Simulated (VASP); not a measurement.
# Structure of RhTe

RhTe, hexagonal, space group P6₃/mmc (No. 194), with a = 4.004 Å and c = 5.594 Å. Cell and atoms were relaxed with PBEsol in VASP.

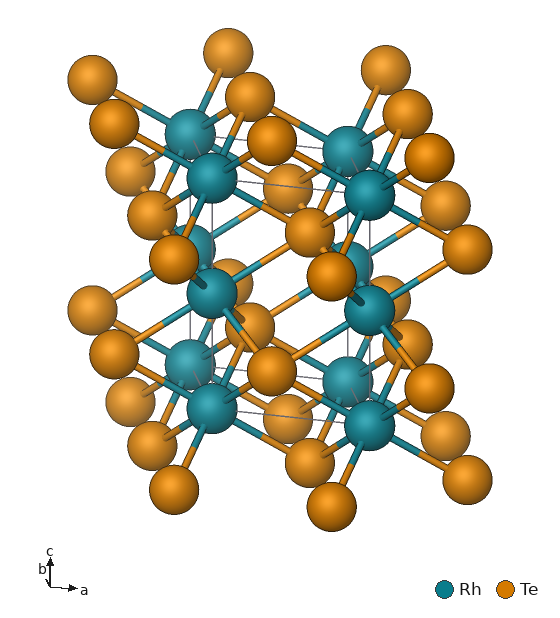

Atoms beyond the cell are drawn where they complete the neighbours of those inside.

Each Rh has six Te neighbours, 2.70 Å away, at the corners of a distorted octahedron. The RhTe₆ octahedra share faces, edges and corners with one another. Each Te is bound to six Rh. The bonds link all atoms into one three-dimensional net.

With 2 formula units in a cell of 77.7 Å³ the density is 9.86 g/cm³. The relaxed cell's volume is 0.5 % smaller than the measured one.

Cost of the run (VASP, whole script (driven by ASE), PBEsol, TeRh, 4 atoms, k-mesh 9×9×6, cutoff 400 eV): 42 s of wall time on 4 MPI ranks of Intel Xeon 6975P-C (Granite Rapids), shared host.
